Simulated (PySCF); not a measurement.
# CAM-B3LYP/def2-TZVPP run of H2CO (formaldehyde)

Aim: the vertical ionisation energy of H2CO (formaldehyde) at CAM-B3LYP/def2-TZVPP, from 2 runs. The job is set up through a Python script.

Program for the calculation: PySCF 2.14.0.

1 further run of the same task is left out (set aside as unsound or not needed). Runs told in other sessions of the task aren't counted.

**The experiment to reproduce.**

From NIST CCCBDB, for the gas: vertical ionisation energy 10.88 eV; dipole moment 2.33 D.

The results are compared with them further down.

## 1. The structure to begin with

H2CO: 4 atoms, total charge 0, spin state singlet. SMILES: `C=O`. The shape is that of a PBE0-D4/def2-TZVP optimisation.

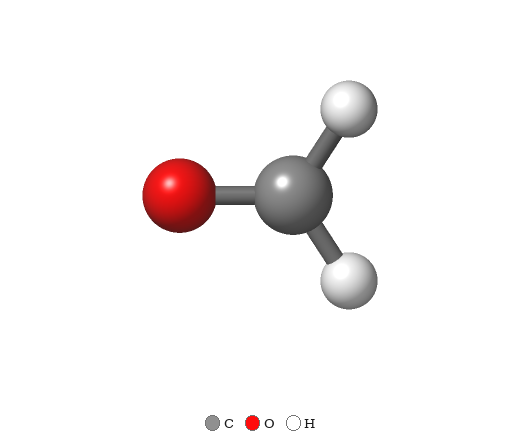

The structure, seen from a chosen angle (carbon grey, oxygen red, hydrogen white).

## 2. A single-point energy at CAM-B3LYP/def2-TZVPP

Contents of calc.py:

```python
from pyscf import gto, dft

mol = gto.M(
    atom='''
C   -0.002800  -0.002200  -0.003300
O    0.692000   0.544400   0.801300
H   -0.544800   0.559700  -0.790500
H   -0.144300  -1.101900  -0.007500
''',
    verbose=3,
    basis='def2-tzvpp',
    max_memory=1860,
)

mf = dft.RKS(mol)
mf.xc = 'cam-b3lyp'
mf.conv_tol = 1e-10
mf.grids.level = 5
mf.kernel()
if not mf.converged:
    mf = mf.newton().run(mf.mo_coeff, mf.mo_occ)

e_tot = mf.e_tot
print('E(%s) = %.9f' % ('CAM-B3LYP', e_tot))
```

The run is started by

```
$ OMP_NUM_THREADS=1 python calc.py
```

Log:

```text
converged SCF energy = -114.504606994649
E(CAM-B3LYP) = -114.504606995
```

Wall time 11 s (1 thread of Arm Neoverse V1, shared host); peak memory 0.42 GiB.

## 3. The doublet cation at the same level

Contents of calc.py:

```python
from pyscf import gto, dft

system = gto.M(
    atom='''
C       -0.002800      -0.002200      -0.003300
O        0.692000       0.544400       0.801300
H       -0.544800       0.559700      -0.790500
H       -0.144300      -1.101900      -0.007500
''',
    verbose=4,
    max_memory=1860,
    charge=1,
    spin=1,
    basis='def2-tzvpp',
)

mf = dft.UKS(system)
mf.xc = 'cam-b3lyp'
mf.conv_tol = 1e-10
mf.grids.level = 5
mf.kernel()
if not mf.converged:
    mf = mf.newton().run(mf.mo_coeff, mf.mo_occ)

e_final = mf.e_tot
print('Final energy', e_final)
```

The run is started by

```
$ OMP_NUM_THREADS=1 python calc.py
```

Log:

```text
PySCF version 2.14.0

[INPUT] num. atoms = 4
[INPUT] num. electrons = 15
[INPUT] charge = 1
[INPUT] spin (= nelec alpha-beta = 2S) = 1
[INPUT] symmetry False subgroup None
[INPUT] Mole.unit = angstrom
[INPUT] Symbol           X                Y                Z      unit          X                Y                Z       unit  Magmom
[INPUT]  1 C     -0.002800000000  -0.002200000000  -0.003300000000 AA   -0.005291233149  -0.004157397474  -0.006236096211 Bohr   0.0
[INPUT]  2 O      0.692000000000   0.544400000000   0.801300000000 AA    1.307690478199   1.028766902213   1.514237543614 Bohr   0.0
[INPUT]  3 H     -0.544800000000   0.559700000000  -0.790500000000 AA   -1.029522792663   1.057679711919  -1.493828501469 Bohr   0.0
[INPUT]  4 H     -0.144300000000  -1.101900000000  -0.007500000000 AA   -0.272687479775  -2.082289216658  -0.014172945934 Bohr   0.0

nuclear repulsion = 31.4580732013033
number of shells = 34
number of NR pGTOs = 124
number of NR cGTOs = 90
basis = def2-tzvpp
ecp = {}

******** <class 'pyscf.dft.uks.UKS'> ********
method = UKS
initial guess = minao
damping factor = 0
level_shift factor = 0
DIIS = <class 'pyscf.scf.diis.CDIIS'>
diis_start_cycle = 1
diis_space = 8
diis_damp = 0
SCF conv_tol = 1e-10
SCF conv_tol_grad = None
SCF max_cycles = 50
direct_scf = True
direct_scf_tol = 1e-13
number electrons alpha = 8  beta = 7
XC library pyscf.dft.libxc version 7.0.0
    S. Lehtola, C. Steigemann, M. J.T. Oliveira, and M. A.L. Marques.,  SoftwareX 7, 1–5 (2018)
XC functionals = cam-b3lyp
    T. Yanai, D. P. Tew, and N. C. Handy.,  Chem. Phys. Lett. 393, 51 (2004)
radial grids:
    Treutler-Ahlrichs [JCP 102, 346 (1995); DOI:10.1063/1.469408] (M4) radial grids

becke partition: Becke, JCP 88, 2547 (1988); DOI:10.1063/1.454033
pruning grids: <function nwchem_prune>
grids dens level: 5
symmetrized grids: False
atomic radii adjust function: <function treutler_atomic_radii_adjust>
small_rho_cutoff = 0
Set gradient conv threshold to 1e-05
tot grids = 133040
init E= -114.606858536634
[... the frontier-level lines of each cycle are left out ...]


cycle= 1 E= -113.991814422248  delta_E= 0.615  |g|= 0.444  |ddm|= 1.04
cycle= 2 E= -113.844077024202  delta_E= 0.148  |g|= 0.835  |ddm|= 0.552
cycle= 3 E= -114.101058354855  delta_E= -0.257  |g|= 0.0631  |ddm|= 0.318
cycle= 4 E= -114.103598335665  delta_E= -0.00254  |g|= 0.0343  |ddm|= 0.049
cycle= 5 E= -114.104572728701  delta_E= -0.000974  |g|= 0.00939  |ddm|= 0.0286
cycle= 6 E= -114.104840161685  delta_E= -0.000267  |g|= 0.00343  |ddm|= 0.0184
cycle= 7 E= -114.10487341385  delta_E= -3.33e-05  |g|= 0.00102  |ddm|= 0.00745
cycle= 8 E= -114.10487653173  delta_E= -3.12e-06  |g|= 0.000433  |ddm|= 0.00215
cycle= 9 E= -114.104877203678  delta_E= -6.72e-07  |g|= 0.000178  |ddm|= 0.00101
cycle= 10 E= -114.104877316452  delta_E= -1.13e-07  |g|= 5.29e-05  |ddm|= 0.000512
cycle= 11 E= -114.104877321745  delta_E= -5.29e-09  |g|= 9.78e-06  |ddm|= 0.000113
cycle= 12 E= -114.104877321915  delta_E= -1.71e-10  |g|= 4.75e-06  |ddm|= 2e-05
cycle= 13 E= -114.104877321925  delta_E= -1.01e-11  |g|= 8.66e-07  |ddm|= 3.52e-06
Extra cycle  E= -114.104877321925  delta_E= 5.68e-14  |g|= 1.11e-06  |ddm|= 9.87e-07
converged SCF energy = -114.104877321925  <S^2> = 0.7592531  2S+1 = 2.0092318
Final energy -114.10487732192536
```

It took 23 s on 1 thread of Arm Neoverse V1, shared host; peak memory 0.44 GiB.

## 4. What came out

At CAM-B3LYP/def2-TZVPP:

```
                                          quantity          value
                        singlet H2CO: total energy  -114.50461 Eh
                       singlet H2CO: dipole moment         2.40 D
                         singlet H2CO: HOMO energy       -9.31 eV
                         singlet H2CO: LUMO energy       -0.03 eV
                       singlet H2CO: HOMO–LUMO gap        9.28 eV
                      doublet cation: total energy  -114.10488 Eh
doublet cation: HOMO energy (highest over α and β)      -20.73 eV
 doublet cation: LUMO energy (lowest over α and β)      -12.48 eV
                              doublet cation: ⟨S²⟩          0.759
vertical ionisation energy (to the doublet cation)      10.877 eV
```

**Reading.** Removing an electron at fixed nuclei costs 10.88 eV (251 kcal/mol). The negative HOMO energy of the first species, 9.31 eV, lies 1.57 eV below that difference. The measured vertical value is 10.88 eV (NIST CCCBDB): this level is within 0.01 eV. Mulliken charges (singlet H2CO) run from -0.23 on O2 to +0.09 on H3; they depend strongly on the basis. At CAM-B3LYP/def2-TZVPP: Experiment gives 2.33 D for the dipole moment (NIST CCCBDB), so the computed value is 0.07 D (2.9 %) too high.
